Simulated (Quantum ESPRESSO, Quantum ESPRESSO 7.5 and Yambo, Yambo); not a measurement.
# BN (R3m): G0W0 with Yambo, start to end

How does a plane-wave GW calculation on BN (R3m) run from the first input to the gap?

Calculated with Quantum ESPRESSO 7.5 and Yambo 5.3.0; LDA and many-body steps on it, plane waves.

**1. The structure**

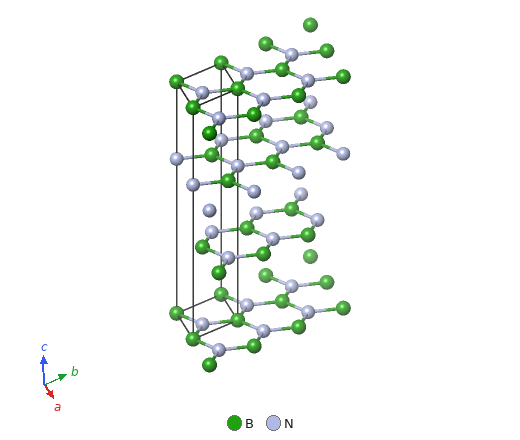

Start, viewed from a free direction; boron green, nitrogen light blue. 2×3×1 cells are drawn. This picture shows the conventional cell, with its axes. Bonds to atoms that aren't drawn are left out. Some periodic images of atoms are drawn too.

The cell and positions are those that the Materials Project relaxed with its own functionals (PBE, PBE+U or r2SCAN), kept fixed. This is not the form that BN usually takes at ambient conditions.

**2. Ground state**

This step: Quantum ESPRESSO 7.5; DFT, LDA, plane waves, norm-conserving pseudopotentials.

The ground-state density comes first.

Input file pw.in:

```
&control
  calculation = 'scf'
  prefix = 'x'
  outdir = 'o'
  pseudo_dir = 'pseudo'
/
&system
  ibrav = 0
  nat = 2
  ntyp = 2
  ecutwfc = 72.0
  nbnd = 9
  force_symmorphic = .true.
/
&electrons
  conv_thr = 1e-10
  electron_maxstep = 80
  mixing_beta = 0.5
/
ATOMIC_SPECIES
  B 10.81 B.upf
  N 14.007 N.upf
CELL_PARAMETERS angstrom
  1.2511217832 0.7223354983 3.3729344033
  -1.2511217832 0.7223354983 3.3729344033
  0.0000000000 -1.4446709967 3.3729344033
ATOMIC_POSITIONS crystal
  B 0.9996712000 0.9996712000 0.9996712000
  N 0.3327618000 0.3327618000 0.3327618000
K_POINTS automatic
  10 10 10 0 0 0
```

Launch:

```sh
OMP_NUM_THREADS=1 mpirun -n 8 pw.x -nk 8 -in pw.in > pw.out
```

Log:

```text
Program PWSCF v.7.5 starts

     This program is part of the open-source Quantum ESPRESSO suite
     for quantum simulation of materials; please cite
         "P. Giannozzi et al., J. Phys.:Condens. Matter 21 395502 (2009);
         "P. Giannozzi et al., J. Phys.:Condens. Matter 29 465901 (2017);
         "P. Giannozzi et al., J. Chem. Phys. 152 154105 (2020);
     in publications or presentations arising from this work. More details at
     Message from routine setup:
     using ibrav=0 with symmetry is DISCOURAGED, use correct ibrav instead

     G-vector sticks info

     bravais-lattice index     =            0
     lattice parameter (alat)  =       6.9340  a.u.
     unit-cell volume          =     123.4225 (a.u.)^3
     number of atoms/cell      =            2
     number of atomic types    =            2
     number of electrons       =         8.00
     number of Kohn-Sham states=            9
     kinetic-energy cutoff     =      72.0000  Ry
     charge density cutoff     =     288.0000  Ry
     scf convergence threshold =      1.0E-10
     mixing beta               =       0.5000
     number of iterations used =            8  plain     mixing
     Exchange-correlation= SLA  PW   NOGX NOGC
                           (   1   4   0   0   0   0   0)

     celldm(1)=   6.933972  celldm(2)=   0.000000  celldm(3)=   0.000000
     celldm(4)=   0.000000  celldm(5)=   0.000000  celldm(6)=   0.000000

     crystal axes: (cart. coord. in units of alat)
               a(1) = (   0.340970   0.196859   0.919231 )
               a(2) = (  -0.340970   0.196859   0.919231 )
               a(3) = (   0.000000  -0.393718   0.919231 )

     reciprocal axes: (cart. coord. in units 2 pi/alat)
               b(1) = (  1.466404  0.846629  0.362622 )
               b(2) = ( -1.466404  0.846629  0.362622 )
               b(3) = ( -0.000000 -1.693257  0.362622 )
     Pseudo is Norm-conserving + core correction, Zval =  3.0
     Generated using ONCVPSP code by D. R. Hamann
     Using radial grid of 1498 points,  4 beta functions with:
     Pseudo is Norm-conserving + core correction, Zval =  5.0
     Generated using ONCVPSP code by D. R. Hamann
     Using radial grid of 1058 points,  4 beta functions with:
     B                 3.00    10.81000     B ( 1.00)
     N                 5.00    14.00700     N ( 1.00)

      6 Sym. Ops. (no inversion) found

   Cartesian axes

     site n.     atom                  positions (alat units)
         1        B      tau(   1) = (   0.0000000  -0.0000000   2.7567865  )
         2        N      tau(   2) = (   0.0000000  -0.0000000   0.9176550  )

     number of k points=   116

     Number of k-points >= 100: set verbosity='high' to print them.

     Dense  grid:    10205 G-vectors     FFT dimensions: (  40,  40,  40)

     Initial potential from superposition of free atoms

     starting charge       7.9998, renormalised to       8.0000
     Starting wfcs are    8 randomized atomic wfcs +    1 random wfcs

     per-process dynamical memory:    15.8 Mb

     Self-consistent Calculation

     iteration #  1     ecut=    72.00 Ry     beta= 0.50

     total energy              =     -26.76085293 Ry
     estimated scf accuracy    <       0.38378262 Ry

     iteration #  2     ecut=    72.00 Ry     beta= 0.50

     total energy              =     -26.83693065 Ry
     estimated scf accuracy    <       0.04044002 Ry

     iteration #  3     ecut=    72.00 Ry     beta= 0.50

     total energy              =     -26.84159316 Ry
     estimated scf accuracy    <       0.00410866 Ry

     iteration #  4     ecut=    72.00 Ry     beta= 0.50

     total energy              =     -26.84202328 Ry
     estimated scf accuracy    <       0.00014127 Ry

     iteration #  5     ecut=    72.00 Ry     beta= 0.50

     total energy              =     -26.84204916 Ry
     estimated scf accuracy    <       0.00001116 Ry

     iteration #  6     ecut=    72.00 Ry     beta= 0.50

     total energy              =     -26.84205037 Ry
     estimated scf accuracy    <       0.00000006 Ry

     iteration #  7     ecut=    72.00 Ry     beta= 0.50

     total energy              =     -26.84205042 Ry
     estimated scf accuracy    <       0.00000005 Ry

     iteration #  8     ecut=    72.00 Ry     beta= 0.50

     End of self-consistent calculation

     Number of k-points >= 100: set verbosity='high' to print the bands.

     highest occupied, lowest unoccupied level (ev):     4.3076    8.4011

!    total energy              =     -26.84205043 Ry
     estimated scf accuracy    <          3.4E-11 Ry

     The total energy is the sum of the following terms:
     one-electron contribution =      -8.58733324 Ry
     hartree contribution      =       8.37243727 Ry
     xc contribution           =      -8.60638958 Ry
     ewald contribution        =     -18.02076488 Ry

     convergence has been achieved in   8 iterations

     XML data file, charge density, pseudopotentials, collected wavefunctions

=------------------------------------------------------------------------------=
   JOB DONE.
=------------------------------------------------------------------------------=
```

The job ended after 3.9 s (8 MPI ranks of AMD EPYC 7B13 (Zen 3), shared host; peak memory 0.44 GiB).

This step gave:

```
total energy               : -365.2047 eV
gap                        : 4.094 eV
k of the valence top       : 0, 0.3, -0.3
k of the conduction bottom : 0, -0.5, -0.5
least direct gap           : 4.781 eV
```

The gap is indirect, with the least direct gap 0.69 eV higher.

**3. Bands along the symmetry lines**

The cheap functional maps the bands first; the places of the edges decide which points the dearer methods must see.

Input file pw.in:

```
&control
  calculation = 'bands'
  prefix = 'x'
  outdir = 'o'
  pseudo_dir = 'pseudo'
/
&system
  ibrav = 0
  nat = 2
  ntyp = 2
  ecutwfc = 72.0
  nbnd = 10
  force_symmorphic = .true.
/
&electrons
  conv_thr = 1e-9
  electron_maxstep = 80
  diago_full_acc = .true.
  diago_thr_init = 5e-6
/
ATOMIC_SPECIES
  B 10.81 B.upf
  N 14.007 N.upf
CELL_PARAMETERS angstrom
  1.2511217832 0.7223354983 3.3729344033
  -1.2511217832 0.7223354983 3.3729344033
  0.0000000000 -1.4446709967 3.3729344033
ATOMIC_POSITIONS crystal
  B 0.9996712000 0.9996712000 0.9996712000
  N 0.3327618000 0.3327618000 0.3327618000
K_POINTS crystal
  59
  0.00000000 0.00000000 0.00000000 1
  -0.06250000 -0.06250000 -0.06250000 1
  -0.12500000 -0.12500000 -0.12500000 1
  -0.18750000 -0.18750000 -0.18750000 1
  -0.25000000 -0.25000000 -0.25000000 1
  -0.31250000 -0.31250000 -0.31250000 1
  -0.37500000 -0.37500000 -0.37500000 1
  -0.43750000 -0.43750000 -0.43750000 1
  -0.50000000 -0.50000000 -0.50000000 1
  -0.50000000 -0.46215525 -0.53784475 1
  -0.50000000 -0.42431050 -0.57568950 1
  -0.50000000 -0.38646574 -0.61353426 1
  -0.50000000 -0.34862099 -0.65137901 1
  -0.50000000 -0.31077624 -0.68922376 1
  -0.50000000 -0.27293149 -0.72706852 1
  -0.50000000 -0.23508673 -0.76491327 1
  -0.50000000 -0.19724198 -0.80275802 1
  -0.19724198 0.19724198 -0.50000000 1
  -0.17258673 0.17258673 -0.50000000 1
  -0.14793149 0.14793149 -0.50000000 1
  -0.12327624 0.12327624 -0.50000000 1
  -0.09862099 0.09862099 -0.50000000 1
  -0.07396574 0.07396574 -0.50000000 1
  -0.04931050 0.04931050 -0.50000000 1
  -0.02465525 0.02465525 -0.50000000 1
  0.00000000 0.00000000 -0.50000000 1
  0.00000000 0.00000000 -0.43750000 1
  0.00000000 0.00000000 -0.37500000 1
  0.00000000 0.00000000 -0.31250000 1
  0.00000000 0.00000000 -0.25000000 1
  0.00000000 0.00000000 -0.18750000 1
  0.00000000 0.00000000 -0.12500000 1
  0.00000000 0.00000000 -0.06250000 1
  0.00000000 0.00000000 0.00000000 1
  0.00000000 0.04357762 -0.04357762 1
  0.00000000 0.08715525 -0.08715525 1
  0.00000000 0.13073287 -0.13073287 1
  0.00000000 0.17431050 -0.17431050 1
  0.00000000 0.21788812 -0.21788812 1
  0.00000000 0.26146574 -0.26146574 1
  0.00000000 0.30504337 -0.30504337 1
  -0.00000000 0.34862099 -0.34862099 1
  -0.34862099 0.00000000 -0.65137901 1
  -0.36754337 0.00000000 -0.63245663 1
  -0.38646574 0.00000000 -0.61353426 1
  -0.40538812 0.00000000 -0.59461188 1
  -0.42431050 0.00000000 -0.57568950 1
  -0.44323287 0.00000000 -0.55676713 1
  -0.46215525 0.00000000 -0.53784475 1
  -0.48107762 0.00000000 -0.51892238 1
  -0.50000000 0.00000000 -0.50000000 1
  -0.43750000 0.00000000 -0.43750000 1
  -0.37500000 0.00000000 -0.37500000 1
  -0.31250000 0.00000000 -0.31250000 1
  -0.25000000 0.00000000 -0.25000000 1
  -0.18750000 0.00000000 -0.18750000 1
  -0.12500000 0.00000000 -0.12500000 1
  -0.06250000 0.00000000 -0.06250000 1
  0.00000000 0.00000000 0.00000000 1
```

Log:

```text
[banner, memory and clock lines left out]
Program PWSCF v.7.5 starts

     Atomic positions and unit cell read from directory:
     o/x.save/

     Message from routine setup:
     using ibrav=0 with symmetry is DISCOURAGED, use correct ibrav instead

     G-vector sticks info

     bravais-lattice index     =            0
     lattice parameter (alat)  =       6.9340  a.u.
     unit-cell volume          =     123.4225 (a.u.)^3
     number of atoms/cell      =            2
     number of atomic types    =            2
     number of electrons       =         8.00
     number of Kohn-Sham states=           10
     kinetic-energy cutoff     =      72.0000  Ry
     charge density cutoff     =     288.0000  Ry
     Exchange-correlation= SLA  PW   NOGX NOGC
                           (   1   4   0   0   0   0   0)

     celldm(1)=   6.933972  celldm(2)=   0.000000  celldm(3)=   0.000000
     celldm(4)=   0.000000  celldm(5)=   0.000000  celldm(6)=   0.000000

     crystal axes: (cart. coord. in units of alat)
               a(1) = (   0.340970   0.196859   0.919231 )
               a(2) = (  -0.340970   0.196859   0.919231 )
               a(3) = (   0.000000  -0.393718   0.919231 )

     reciprocal axes: (cart. coord. in units 2 pi/alat)
               b(1) = (  1.466404  0.846629  0.362622 )
               b(2) = ( -1.466404  0.846629  0.362622 )
               b(3) = ( -0.000000 -1.693257  0.362622 )
     Pseudo is Norm-conserving + core correction, Zval =  3.0
     Generated using ONCVPSP code by D. R. Hamann
     Using radial grid of 1498 points,  4 beta functions with:
     Pseudo is Norm-conserving + core correction, Zval =  5.0
     Generated using ONCVPSP code by D. R. Hamann
     Using radial grid of 1058 points,  4 beta functions with:
     B                 3.00    10.81000     B ( 1.00)
     N                 5.00    14.00700     N ( 1.00)

      6 Sym. Ops. (no inversion) found

   Cartesian axes

     site n.     atom                  positions (alat units)
         1        B      tau(   1) = (   0.0000000  -0.0000000   2.7567865  )
         2        N      tau(   2) = (   0.0000000  -0.0000000   0.9176550  )

     number of k points=    59
                       cart. coord. in units 2pi/alat
        k(    1) = (   0.0000000   0.0000000   0.0000000), wk =   0.0338983
        k(    2) = (   0.0000000   0.0000000  -0.0679916), wk =   0.0338983
        k(    3) = (   0.0000000   0.0000000  -0.1359832), wk =   0.0338983
[...]
[... 47 further rows ...]
        k(   58) = (  -0.0916502   0.0529143  -0.0453277), wk =   0.0338983
        k(   59) = (   0.0000000   0.0000000   0.0000000), wk =   0.0338983

     Dense  grid:    10205 G-vectors     FFT dimensions: (  40,  40,  40)

     The potential is recalculated from file :
     o/x.save/charge-density

     Starting wfcs are    8 randomized atomic wfcs +    2 random wfcs

     Band Structure Calculation

     End of band structure calculation

          k = 0.0000 0.0000 0.0000 (  1259 PWs)   bands (ev):

   -13.2855   0.0669   2.9699   2.9699   9.1529  15.9408  15.9408  17.2190
    19.1073  29.9463

          k = 0.0000 0.0000-0.0680 (  1268 PWs)   bands (ev):

   -13.2755  -0.0324   2.9691   2.9691   9.3311  15.9379  15.9379  17.2096
    19.1257  29.9130

          k = 0.0000 0.0000-0.1360 (  1274 PWs)   bands (ev):

   -13.2469  -0.3007   2.9672   2.9672   9.8322  15.9301  15.9301  17.1804
    19.1829  29.8114

          k =-0.0000 0.0000-0.2040 (  1283 PWs)   bands (ev):

[...]
k = 0.0000 0.0000-0.2720 (  1268 PWs)   bands (ev):

[...]
k =-0.0000 0.0000-0.4079 (  1274 PWs)   bands (ev):

[...]
k =-0.0555 0.0961-0.5439 (  1280 PWs)   bands (ev):

[...]
k = 0.0000 0.2117-0.0453 (  1283 PWs)   bands (ev):

[...]
k = 0.0000 0.1058-0.0227 (  1268 PWs)   bands (ev):

[...]
k = 0.0000 0.0000 0.0000 (  1259 PWs)   bands (ev):

[...]
k =-0.0639 0.1107 0.0000 (  1277 PWs)   bands (ev):

[...]
k =-0.1278 0.2214 0.0000 (  1289 PWs)   bands (ev):

[...]
k =-0.1917 0.3320 0.0000 (  1285 PWs)   bands (ev):

[...]
k =-0.4473 0.7748 0.0000 (  1256 PWs)   bands (ev):

[...]
k =-0.5112 0.8855 0.0000 (  1260 PWs)   bands (ev):

[...]
k =-0.1833 0.1058-0.0907 (  1288 PWs)   bands (ev):

[...]
k =-0.0917 0.0529-0.0453 (  1270 PWs)   bands (ev):

   -13.2043   0.1174   2.6522   2.8177   9.3712  15.8932  16.2757  16.9607
    19.3540  30.1253

          k = 0.0000 0.0000 0.0000 (  1259 PWs)   bands (ev):

   -13.2855   0.0669   2.9699   2.9699   9.1529  15.9408  15.9408  17.2190
    19.1073  29.9463

     XML data file, pseudopotentials, collected wavefunctions
```

Elapsed: 2 s, on 8 MPI ranks; peak memory 0.05 GiB.

This step gave:

| Item | Value |
| --- | --- |
| gap | 4.076 eV |
| k of the valence top | -0.1479, 0.1479, -0.5 |
| k of the conduction bottom | -0.5, 0, -0.5 |
| least direct gap | 4.618 eV |

The gap is 4.076 eV, −0.018 eV from the run before at this level.

The electronic bands at the labelled points (eV, zero at the top of the highest filled band; v1 is the highest filled band, c1 the lowest empty one):

```csv
point,v4,v3,v2,v1,c1,c2,c3,c4
Γ,-17.61,-4.26,-1.36,-1.36,4.83,11.62,11.62,12.89
T,-17.33,-6.29,-1.37,-1.37,9.75,11.54,11.54,12.29
H2,-13.82,-8.03,-6.87,-0.44,4.66,12.11,13.85,15.78
jump to H0,-13.82,-8.03,-6.87,-0.44,4.66,12.11,13.85,15.78
L,-14.38,-8.96,-4.16,-0.66,5.12,9.91,12.68,14.67
Γ,-17.61,-4.26,-1.36,-1.36,4.83,11.62,11.62,12.89
S0,-13.76,-8.03,-7.04,-0.17,4.48,12.04,13.61,16.15
jump to S2,-13.76,-8.03,-7.04,-0.17,4.48,12.04,13.61,16.15
F,-14.31,-8.83,-4.21,-1.25,4.08,9.92,13.84,17.15
Γ,-17.61,-4.26,-1.36,-1.36,4.83,11.62,11.62,12.89
```

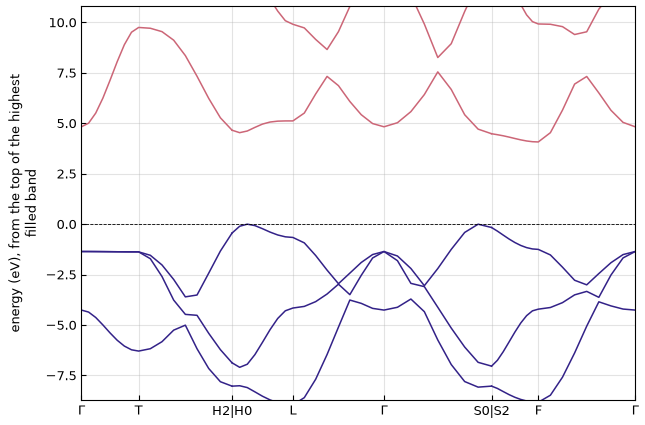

Electronic bands along the path; lines of filled and empty bands in two colours.

**4. Empty states on the mesh, 4×4×4 mesh, 45 bands**

The sums over transitions need many empty states on a uniform mesh; this step solves for them.

Input file pw.in:

```
&control
  calculation = 'nscf'
  prefix = 'x'
  outdir = 'o'
  pseudo_dir = 'pseudo'
/
&system
  ibrav = 0
  nat = 2
  ntyp = 2
  ecutwfc = 72.0
  nbnd = 45
  force_symmorphic = .true.
/
&electrons
  conv_thr = 1e-9
  electron_maxstep = 80
  diago_full_acc = .true.
  diago_thr_init = 5e-6
/
ATOMIC_SPECIES
  B 10.81 B.upf
  N 14.007 N.upf
CELL_PARAMETERS angstrom
  1.2511217832 0.7223354983 3.3729344033
  -1.2511217832 0.7223354983 3.3729344033
  0.0000000000 -1.4446709967 3.3729344033
ATOMIC_POSITIONS crystal
  B 0.9996712000 0.9996712000 0.9996712000
  N 0.3327618000 0.3327618000 0.3327618000
K_POINTS automatic
  4 4 4 0 0 0
```

Launch:

```sh
OMP_NUM_THREADS=1 mpirun -n 8 pw.x -nk 4 -in pw.in > pw.out
```

Log:

```text
[banner, memory and clock lines left out]
Program PWSCF v.7.5 starts

     Atomic positions and unit cell read from directory:
     o/x.save/

     Message from routine setup:
     using ibrav=0 with symmetry is DISCOURAGED, use correct ibrav instead

     bravais-lattice index     =            0
     lattice parameter (alat)  =       6.9340  a.u.
     unit-cell volume          =     123.4225 (a.u.)^3
     number of atoms/cell      =            2
     number of atomic types    =            2
     number of electrons       =         8.00
     number of Kohn-Sham states=           45
     kinetic-energy cutoff     =      72.0000  Ry
     charge density cutoff     =     288.0000  Ry
     Exchange-correlation= SLA  PW   NOGX NOGC
                           (   1   4   0   0   0   0   0)

     celldm(1)=   6.933972  celldm(2)=   0.000000  celldm(3)=   0.000000
     celldm(4)=   0.000000  celldm(5)=   0.000000  celldm(6)=   0.000000

     crystal axes: (cart. coord. in units of alat)
               a(1) = (   0.340970   0.196859   0.919231 )
               a(2) = (  -0.340970   0.196859   0.919231 )
               a(3) = (   0.000000  -0.393718   0.919231 )

     reciprocal axes: (cart. coord. in units 2 pi/alat)
               b(1) = (  1.466404  0.846629  0.362622 )
               b(2) = ( -1.466404  0.846629  0.362622 )
               b(3) = ( -0.000000 -1.693257  0.362622 )
     Pseudo is Norm-conserving + core correction, Zval =  3.0
     Generated using ONCVPSP code by D. R. Hamann
     Using radial grid of 1498 points,  4 beta functions with:
     Pseudo is Norm-conserving + core correction, Zval =  5.0
     Generated using ONCVPSP code by D. R. Hamann
     Using radial grid of 1058 points,  4 beta functions with:
     B                 3.00    10.81000     B ( 1.00)
     N                 5.00    14.00700     N ( 1.00)

      6 Sym. Ops. (no inversion) found

   Cartesian axes

     site n.     atom                  positions (alat units)
         1        B      tau(   1) = (   0.0000000  -0.0000000   2.7567865  )
         2        N      tau(   2) = (   0.0000000  -0.0000000   0.9176550  )

     number of k points=    13
                       cart. coord. in units 2pi/alat
        k(    1) = (   0.0000000   0.0000000   0.0000000), wk =   0.0312500
        k(    2) = (  -0.0000000  -0.4233143   0.0906555), wk =   0.1875000
        k(    3) = (   0.0000000   0.8466287  -0.1813110), wk =   0.0937500
[...]
k(   12) = (   1.0998029   0.2116572  -0.1813110), wk =   0.1875000
        k(   13) = (   0.0000000   0.0000000  -0.5439329), wk =   0.0312500

     Dense  grid:    10205 G-vectors     FFT dimensions: (  40,  40,  40)

     The potential is recalculated from file :
     o/x.save/charge-density

     Starting wfcs are    8 randomized atomic wfcs +   37 random wfcs

     Band Structure Calculation

     End of band structure calculation

          k = 0.0000 0.0000 0.0000 (  1259 PWs)   bands (ev):

   -13.2855   0.0669   2.9699   2.9699   9.1529  15.9408  15.9408  17.2190
    19.1073  29.9463  31.7104  33.4097  33.4097  35.8405  35.8405  40.4329
    44.0902  45.7446  45.7446  46.7351  48.3715  48.3715  52.6631  54.7971
[...]
96.3656  98.7813  98.7813  99.3487 101.5391

          k =-0.0000-0.4233 0.0907 (  1278 PWs)   bands (ev):

[...]
88.9251  93.8735  94.5804  96.6647  99.8925

          k = 0.0000 0.8466-0.1813 (  1278 PWs)   bands (ev):

[...]
60.4283  61.7509  63.0058  64.5756  64.5760  65.4323  68.4749  69.3080
    73.2496  73.8659  74.0089  81.2987  82.0354  85.5077  87.1681  90.2624
    92.8354  93.1100  93.6690  94.1316  96.5691

          k =-0.3666-0.2117 0.1813 (  1281 PWs)   bands (ev):

     [... further k-points ...]

     highest occupied, lowest unoccupied level (ev):     3.7217    8.4011

     XML data file, pseudopotentials, collected wavefunctions
```

The job ended after 2 s (8 MPI ranks; peak memory 0.05 GiB).

Numbers from this step:

- gap: 4.679 eV
- k of the valence top: 0, 0.25, -0.25
- k of the conduction bottom: 0, -0.5, -0.5
- least direct gap: 5.326 eV
- k points computed: 13
- lowest point of the top converged band, above the valence top: 86.0776 eV

On this mesh the gap is 4.679 eV. The earlier step found 4.094 eV, so this mesh misses an edge.

(Continued in part 2 of 2.)

[Paths, hosts, dates, memory and timing lines, banners, echoed tables and standing remarks are left out of the program output.]

[Logs are printed without paths, hosts, clocks, repeated set-up lines and the standing remarks that a program may print on its own settings, such as how far it seeks lower states.]

[Runs of the session that timed out or met a known fault of the program may be left out.]

[Hosts, paths, dates, database ids (printed as entryN), source tags and the programs' standing remarks are cut or masked in the printed files.]
